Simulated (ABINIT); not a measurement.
# Atoms in AlP

AlP (space group P6₃mc, No. 186), a = 3.831 Å and c = 6.287 Å. Cell and atoms were relaxed with LDA in ABINIT.

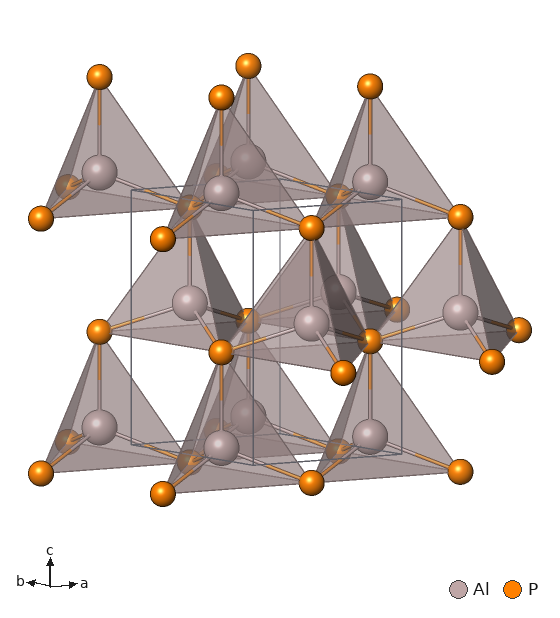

The Al atoms sit inside the shaded polyhedra. The frame is the conventional cell. Atoms beyond the cell are drawn where they complete the neighbours of those inside.

Around each Al lie four P, at the corners of a tetrahedron, 2.35–2.36 Å away. The AlP₄ tetrahedra share corners with one another. Each P is bound to four Al. The bonds link all atoms into one three-dimensional net.

The conventional cell holds 2 formula units in 79.9 Å³, which makes a density of 2.41 g/cm³. AlP normally takes another structure (F4̄3m).

The run (ABINIT, relax cell and atoms, LDA, AlP, 4 atoms, k-mesh 6×6×4, cutoff 24 Ha) took 89 s on 4 MPI ranks of AMD EPYC 7571, shared host.
